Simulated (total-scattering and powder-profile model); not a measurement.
# V₂O₅ on a powder diffractometer, simulated

V₂O₅ in the monoclinic space group P2₁/m, with a = 6.285 Å, b = 3.572 Å, c = 7.114 Å and β = 90.1°. The scan is simulated, not measured: kinematic lines for Cu Kα₁ and Kα₂ radiation, an instrument's peak width, crystallites of 100 nm and a microstrain of 0.02 %, a background and counting noise; each point is the mean of six steps.

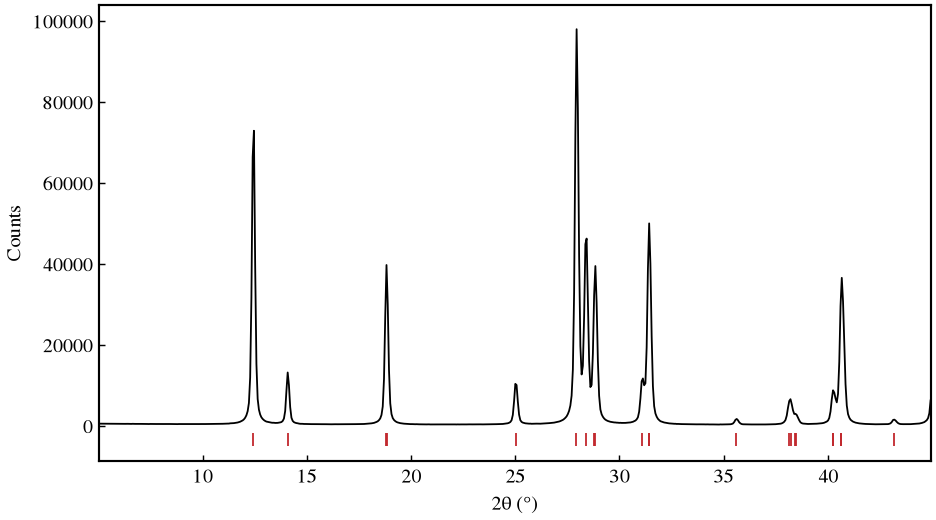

The ticks mark the lines that reach 0.4 % of the strongest. Of the 16 that reach 3 % of the strongest, 12 form maxima of their own and four merge with neighbours. The highest peak, at 27.94°, is (011) with d = 3.192 Å. Kα₂ sets a second peak of half the height beside each line, 0.11° higher for (103) at 40.6°, where a line is 0.17° wide, so that the two merge.
